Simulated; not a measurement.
# C₂H₇GaOZn: one molecule under many settings

How do the results and run time of C₂H₇GaOZn respond when the settings are drawn wide?

Program: an electronic-structure code, Gaussian basis. Level of theory: the settings change from run to run. These are calculated values, not measurements.

## Step 1: The relaxed structure

An earlier PBE0-D4 in a triple-zeta def2 set relaxation fixed the geometry.

SMILES `CO[CH2][GaH][ZnH]`, 12 atoms, charge 0, spin multiplicity 1.

Atoms are counted from 1 here; the program's logs count them from 0.

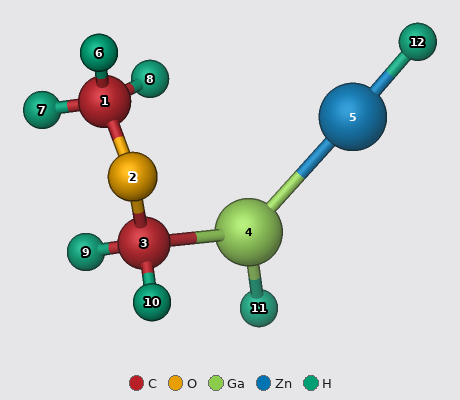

The geometry (carbon red, oxygen amber, gallium green, zinc blue, hydrogen teal); atoms are numbered from 1 in the order of the file.

## Step 2: revPBE/6-31G

Options: multiplicity 3, D4 dispersion, the search for lower states set to full.

File in.yaml:

```yaml
crystal:
  periodic: [false, false, false]
  atoms:
    - {symbol: C, position_ang: [-0.631168, 0.085334, 1.584692]}
    - {symbol: O, position_ang: [0.716614, 0.047285, 1.235576]}
    - {symbol: C, position_ang: [0.973488, -0.899598, 0.217593]}
    - {symbol: Ga, position_ang: [0.384187, -0.347695, -1.622090]}
    - {symbol: Zn, position_ang: [-0.569717, 1.869222, -2.068124]}
    - {symbol: H, position_ang: [-0.762178, 0.852311, 2.348744]}
    - {symbol: H, position_ang: [-0.975685, -0.881031, 1.981909]}
    - {symbol: H, position_ang: [-1.267245, 0.336823, 0.717792]}
    - {symbol: H, position_ang: [0.572523, -1.887879, 0.493807]}
    - {symbol: H, position_ang: [2.062704, -1.018402, 0.167850]}
    - {symbol: H, position_ang: [0.694312, -1.439417, -2.732764]}
    - {symbol: H, position_ang: [-1.197845, 3.283059, -2.324974]}
basis:
  gaussian: {orbitals: 6-31G}
magnetization: {spin_polarized: true, initial_magnetization: 2}
hamiltonian: {xc: {name: revPBE}, dispersion: d4}
scf: {lower_state_search: full}
output: {forces: true}
```

Command:

```bash
dft run in.yaml --threads 2 --pin off --events-out ev --progress --plain --max-ram 32768MiB --backend cpu
```

The program printed:

```text
Functional definition: revPBE
  name "revPBE"
  cite "Zhang & Yang, Phys. Rev. Lett. 80, 890 (1998) doi:10.1103/PhysRevLett.80.890"
  cite "Perdew, Burke & Ernzerhof, Phys. Rev. Lett. 77, 3865 (1996) doi:10.1103/PhysRevLett.77.3865"
  parameter kappa = 1.245
  parameter beta = 0.06672455060314922
  exchange = pbe_x(kappa = kappa, mu = beta*pi^2/3)
  correlation = pbe_c(beta = beta)
1470 factors; their error is unknown
mean field evaluation 1: about -104991.3818 eV, gradient 4.7e1 eV
mean field evaluation 2: about -104847.0223 eV, gradient 1.5e2 eV
mean field evaluation 4: about -104999.6941 eV, gradient 1.7e1 eV
mean field evaluation 8: about -105001.0223 eV, gradient 5.1e-1 eV
mean field evaluation 16: about -105000.9614 eV, gradient 8.5e-4 eV
mean field evaluation 32: about -105000.8780 eV, gradient 3.6e0 eV
mean field evaluation 64: about -104997.3338 eV, gradient 3.7e0 eV
mean field evaluation 96: about -105000.7614 eV, gradient 6.6e0 eV
mean field evaluation 128: about -105000.9614 eV, gradient 1.8e-2 eV
mean field -105000.96136296 eV, -3858.7141578810 hartree, gradient 3.6e-5 eV, S^2 2.002863; 9 other end points of the search recorded, 0 dependent functions left out
the calculation of the forces begins
reference -105000.96143542 eV, -3858.7141605439 hartree; 45, 43 occupied and 54, 56 virtual orbitals, 1470 factors
Total energy: -105001.71080186 eV, -3858.7416992524 hartree
Atom 0 at    -0.631168     0.085334     1.584692 Å, force    -1.832428     0.285943     0.888441 eV/Å
Atom 1 at     0.716614     0.047285     1.235576 Å, force     1.651103     0.178284    -0.027402 eV/Å
Atom 2 at     0.973488    -0.899598     0.217593 Å, force     0.897694    -0.032563     0.511737 eV/Å
Atom 3 at     0.384187    -0.347695    -1.622090 Å, force    -0.287163    -0.118545    -0.871209 eV/Å
Atom 4 at    -0.569717     1.869222    -2.068124 Å, force     0.135742    -0.274464     0.241700 eV/Å
Atom 5 at    -0.762178     0.852311     2.348744 Å, force     0.001691     0.195290     0.229306 eV/Å
Atom 6 at    -0.975685    -0.881031     1.981909 Å, force    -0.155129    -0.264732     0.076562 eV/Å
Atom 7 at    -1.267245     0.336823     0.717792 Å, force    -0.079396     0.065715    -0.378345 eV/Å
Atom 8 at     0.572523    -1.887879     0.493807 Å, force    -0.559715    -0.210864    -0.318483 eV/Å
Atom 9 at     2.062704    -1.018402     0.167850 Å, force     0.229611     0.226225    -0.213256 eV/Å
Atom 10 at     0.694312    -1.439417    -2.732764 Å, force    -0.071009     0.143719    -0.141503 eV/Å
Atom 11 at    -1.197845     3.283059    -2.324974 Å, force     0.068999    -0.194008     0.002452 eV/Å
Dipole moment:    -0.163828    -0.140240     0.502998 e Å
```

It took 12 s on 2 threads of AMD EPYC 7R13, shared host; peak memory 0.31 GiB.

Largest force 2.056 eV/Å, dipole 2.63 D, ⟨S²⟩ 2.003.

## Step 3: B97M-V/6-31G

Edit in.yaml of step 2 so:

```diff
@@ -17,5 +17,2 @@
   gaussian: {orbitals: 6-31G}
-magnetization: {spin_polarized: true, initial_magnetization: 2}
-hamiltonian: {xc: {name: revPBE}, dispersion: d4}
-scf: {lower_state_search: full}
-output: {forces: true}
+hamiltonian: {xc: {name: B97M-V}}
```

Same command.

The program printed:

```text
Functional definition: B97M-V
  name "B97M-V"
  cite "Mardirossian & Head-Gordon, J. Chem. Phys. 142, 074111 (2015) doi:10.1063/1.4907719"
  cite "Becke, J. Chem. Phys. 107, 8554 (1997) doi:10.1063/1.475007"
  cite "Vydrov & Van Voorhis, J. Chem. Phys. 133, 244103 (2010) doi:10.1063/1.3521275"
  # Of w^i u^j: cxij and so on, Table III.
  parameter cx00 = 1.000
  parameter cx01 = 1.308
  parameter cx02 = 1.901
  parameter cx10 = 0.416
  parameter cx11 = 3.070
  parameter css00 = 1.000
  parameter css02 = -1.855
  parameter css10 = -5.668
  parameter css32 = -20.497
  parameter css42 = -20.364
  parameter cos00 = 1.000
  parameter cos01 = 1.573
  parameter cos03 = -6.298
  parameter cos10 = 2.535
  parameter cos32 = -6.427
  parameter b = 6.0
  parameter c = 0.01
  gx(w, u) = cx00 + cx01*u + cx02*u^2 + (cx10 + cx11*u)*w
  gss(w, u) = css00 + css02*u^2 + css10*w + (css32*w^3 + css42*w^4)*u^2
  gos(w, u) = cos00 + cos01*u + cos03*u^3 + cos10*w + cos32*w^3*u^2
  exchange = spin_sum(e_x_unif_s*gx(b97_w, b97_u_x))
  correlation = spin_sum(e_c_pw_mod_same_spin*gss(b97_w, b97_u_same))
      + integral(e_c_pw_mod_opposite_spin*gos(b97_w_opposite, b97_u_opposite)) + vv10(b, c)
1470 factors; their error is unknown
mean field evaluation 1: about -104985.0173 eV, gradient 5.2e1 eV
mean field evaluation 2: about -104918.8891 eV, gradient 1.5e2 eV
mean field evaluation 4: about -104991.1571 eV, gradient 8.1e0 eV
mean field evaluation 8: about -104991.2931 eV, gradient 1.8e-1 eV
mean field evaluation 16: about -104991.2349 eV, gradient 1.5e-4 eV
mean field -104991.23494809 eV, -3858.3567187271 hartree, gradient 2.6e-5 eV, S^2 0.000000; 0 other end points of the search recorded, 0 dependent functions left out
reference -104991.23503155 eV, -3858.3567217942 hartree; 44, 44 occupied and 55, 55 virtual orbitals, 1470 factors
Total energy: -104991.23503155 eV, -3858.3567217942 hartree
```

Wall time 7 s (2 threads of AMD EPYC 7R13, shared host); peak memory 0.29 GiB.

## Step 4: wB97X/aug-cc-pVTZ

This run has atoms shaken by 0.03 Å, the search for lower states set to off.

File in.yaml:

```yaml
crystal:
  periodic: [false, false, false]
  atoms:
    - {symbol: C, position_ang: [-0.589693, 0.097871, 1.586186]}
    - {symbol: O, position_ang: [0.671422, 0.051879, 1.173994]}
    - {symbol: C, position_ang: [0.978129, -0.946524, 0.233102]}
    - {symbol: Ga, position_ang: [0.361988, -0.295684, -1.609721]}
    - {symbol: Zn, position_ang: [-0.577251, 1.821687, -2.134124]}
    - {symbol: H, position_ang: [-0.761282, 0.852493, 2.342383]}
    - {symbol: H, position_ang: [-0.987450, -0.905525, 1.980776]}
    - {symbol: H, position_ang: [-1.254889, 0.377308, 0.727142]}
    - {symbol: H, position_ang: [0.508668, -1.921001, 0.460890]}
    - {symbol: H, position_ang: [2.080200, -1.029912, 0.197933]}
    - {symbol: H, position_ang: [0.681590, -1.446363, -2.692147]}
    - {symbol: H, position_ang: [-1.216260, 3.256076, -2.307189]}
basis:
  gaussian: {orbitals: aug-cc-pVTZ}
hamiltonian: {xc: {name: wB97X}}
scf: {lower_state_search: off}
```

Command:

```bash
dft run in.yaml --threads 2 --pin off --events-out ev --progress --plain --max-ram 32768MiB --backend cuda --devices 0, --max-vram 18GiB
```

The program printed:

```text
Functional definition: wB97X
  name "wB97X"
  cite "Chai & Head-Gordon, J. Chem. Phys. 128, 084106 (2008) doi:10.1063/1.2834918"
  cite "Becke, J. Chem. Phys. 107, 8554 (1997) doi:10.1063/1.475007"
  parameter omega = 0.3/bohr
  parameter cx = 0.157706
  parameter cx1 = 0.726479
  parameter cx2 = 1.04760
  parameter cx3 = -5.70635
  parameter cx4 = 13.2794
  parameter css1 = -4.33879
  parameter css2 = 18.2308
  parameter css3 = -31.7430
  parameter css4 = 17.2901
  parameter cos1 = 2.37031
  parameter cos2 = -11.3995
  parameter cos3 = 6.58405
  parameter cos4 = -3.78132
  # The coefficients of nought are those of the uniform gas.
  exchange = spin_sum(e_x_unif_sr(omega)*poly(b97_u_x, 1 - cx, cx1, cx2, cx3, cx4)) + cx*exact_x_sr(omega)
      + exact_x_lr(omega)
  correlation = spin_sum(e_c_pw_same_spin*poly(b97_u_same, 1, css1, css2, css3, css4))
      + integral(e_c_pw_opposite_spin*poly(b97_u_opposite, 1, cos1, cos2, cos3, cos4))
these checks for a lower state are left out or cut short: stability, starts, cluster_reference, orbital_swaps, neighbouring_geometries, increment
2202 factors; their error is unknown
652 factors; integrals over basis functions are off by at most 3.1e-5 eV
mean field evaluation 1: about -105030.1124 eV, gradient 5.7e1 eV
mean field evaluation 2: about -105030.1278 eV, gradient 7.0e1 eV
mean field evaluation 4: about -105036.5364 eV, gradient 4.6e0 eV
mean field evaluation 8: about -105036.5677 eV, gradient 4.8e-1 eV
mean field evaluation 16: about -105036.7402 eV, gradient 1.7e-3 eV
mean field -105036.74023124 eV, -3860.0290070383 hartree, gradient 2.8e-6 eV, S^2 0.000000; 0 other end points of the search recorded, 0 dependent functions left out
reference -105036.74016671 eV, -3860.0290046668 hartree; 44, 44 occupied and 407, 407 virtual orbitals, 2202 factors
Total energy: -105036.74016671 eV, -3860.0290046668 hartree
Checks for a lower state left out: stability, starts, cluster_reference, orbital_swaps, neighbouring_geometries, increment
```

Wall time 3 s (1 × H100 (card shared with other runs) with 2 threads of AMD EPYC 7R13, shared host); peak host memory 1 GiB.

## Step 5: PBEsol/cc-pVTZ-DK

Options: D3(BJ) dispersion.

File in.yaml:

```yaml
crystal:
  periodic: [false, false, false]
  atoms:
    - {symbol: C, position_ang: [-0.631168, 0.085334, 1.584692]}
    - {symbol: O, position_ang: [0.716614, 0.047285, 1.235576]}
    - {symbol: C, position_ang: [0.973488, -0.899598, 0.217593]}
    - {symbol: Ga, position_ang: [0.384187, -0.347695, -1.622090]}
    - {symbol: Zn, position_ang: [-0.569717, 1.869222, -2.068124]}
    - {symbol: H, position_ang: [-0.762178, 0.852311, 2.348744]}
    - {symbol: H, position_ang: [-0.975685, -0.881031, 1.981909]}
    - {symbol: H, position_ang: [-1.267245, 0.336823, 0.717792]}
    - {symbol: H, position_ang: [0.572523, -1.887879, 0.493807]}
    - {symbol: H, position_ang: [2.062704, -1.018402, 0.167850]}
    - {symbol: H, position_ang: [0.694312, -1.439417, -2.732764]}
    - {symbol: H, position_ang: [-1.197845, 3.283059, -2.324974]}
basis:
  gaussian: {orbitals: cc-pVTZ-DK}
hamiltonian: {xc: {name: PBEsol}, dispersion: d3bj}
output: {forces: true}
```

The command is unchanged.

The program printed:

```text
Functional definition: PBEsol
  name "PBEsol"
  cite "Perdew et al., Phys. Rev. Lett. 100, 136406 (2008) doi:10.1103/PhysRevLett.100.136406"
  cite "Perdew, Burke & Ernzerhof, Phys. Rev. Lett. 77, 3865 (1996) doi:10.1103/PhysRevLett.77.3865"
  parent pbesol
  exchange = pbesol_x
  correlation = pbesol_c
1807 factors; their error is unknown
mean field evaluation 1: about -105873.0423 eV, gradient 9.3e1 eV
mean field evaluation 2: about -105670.8675 eV, gradient 2.8e2 eV
mean field evaluation 4: about -105887.1659 eV, gradient 1.4e1 eV
mean field evaluation 8: about -105887.5348 eV, gradient 4.1e-1 eV
mean field evaluation 16: about -105887.4799 eV, gradient 1.9e-3 eV
mean field -105887.47985831 eV, -3891.2931116811 hartree, gradient 4.9e-5 eV, S^2 0.000000; 0 other end points of the search recorded, 0 dependent functions left out
the calculation of the forces begins
reference -105887.47991604 eV, -3891.2931138027 hartree; 44, 44 occupied and 255, 255 virtual orbitals, 1807 factors
Total energy: -105887.58751424 eV, -3891.2970679638 hartree
Relativity: scalar
Atom 0 at    -0.631168     0.085334     1.584692 Å, force     0.112348    -0.038856    -0.027314 eV/Å
Atom 1 at     0.716614     0.047285     1.235576 Å, force     0.312577     0.129021     0.001998 eV/Å
Atom 2 at     0.973488    -0.899598     0.217593 Å, force    -0.230627     0.291003    -0.108204 eV/Å
Atom 3 at     0.384187    -0.347695    -1.622090 Å, force    -0.110616     0.192543     0.052479 eV/Å
Atom 4 at    -0.569717     1.869222    -2.068124 Å, force     0.034132    -0.079212     0.016045 eV/Å
Atom 5 at    -0.762178     0.852311     2.348744 Å, force    -0.035146     0.230663     0.226088 eV/Å
Atom 6 at    -0.975685    -0.881031     1.981909 Å, force    -0.129261    -0.312385     0.115363 eV/Å
Atom 7 at    -1.267245     0.336823     0.717792 Å, force    -0.202001     0.077891    -0.321323 eV/Å
Atom 8 at     0.572523    -1.887879     0.493807 Å, force    -0.163033    -0.303445     0.033263 eV/Å
Atom 9 at     2.062704    -1.018402     0.167850 Å, force     0.316338    -0.014315    -0.064588 eV/Å
Atom 10 at     0.694312    -1.439417    -2.732764 Å, force    -0.009037     0.072735     0.027843 eV/Å
Atom 11 at    -1.197845     3.283059    -2.324974 Å, force     0.104326    -0.245643     0.048350 eV/Å
Dipole moment:    -0.099144    -0.166145     0.071379 e Å
```

Wall time 2.4 s (1 × H100 (card shared with other runs) with 2 threads of AMD EPYC 7R13, shared host); peak host memory 0.87 GiB.

Largest force 0.387 eV/Å, dipole 0.99 D.

(Part 1 of 2 ends here.)
